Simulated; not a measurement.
# Neighbours in ZrC, shell by shell

ZrC, cubic, space group Fm3̄m (No. 225), a = 4.671 Å. The picture shows the structure after relaxing cell and atoms with PBEsol.

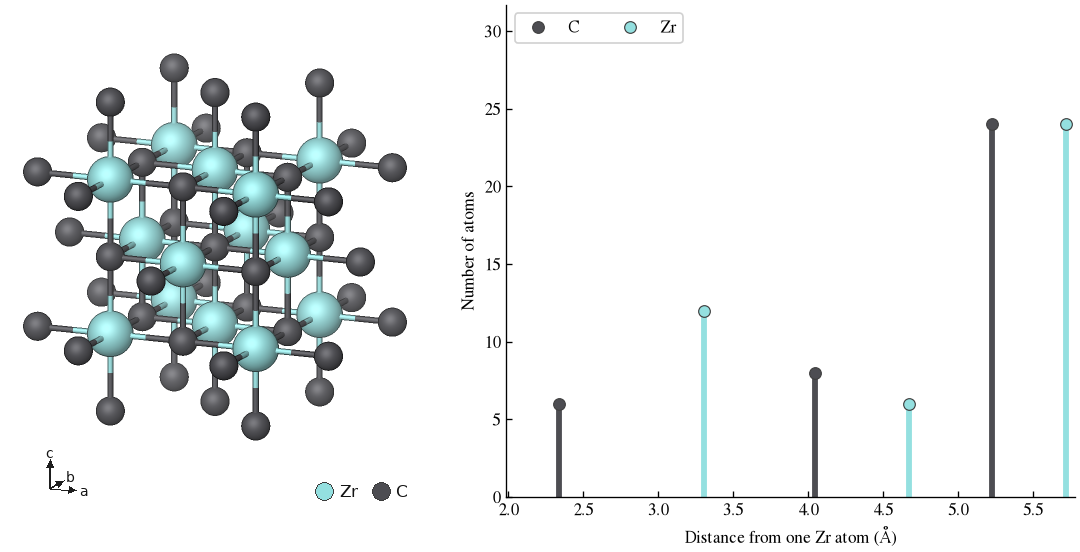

Counting outward from one Zr, the atoms come in shells: 6 C at 2.34 Å, 12 Zr at 3.30 Å, 8 C at 4.05 Å and 6 Zr at 4.67 Å. A pair distribution function has its peaks at these distances, each broadened by the atoms' motion. The nearest other Zr atoms lie 3.30 Å away, 1.41 times as far as the first shell.

| distance (Å) | element | atoms |
| --- | --- | --- |
| 2.336 | C | 6 |
| 3.303 | Zr | 12 |
| 4.045 | C | 8 |
| 4.671 | Zr | 6 |
| 5.222 | C | 24 |
| 5.721 | Zr | 24 |

Cost of the run (cell relaxation, PBEsol, ZrC, 2 atoms, k-mesh 14×14×14, cutoff 1115.7 eV): 14 s of wall time on 4 threads of Arm Neoverse N1, shared host.
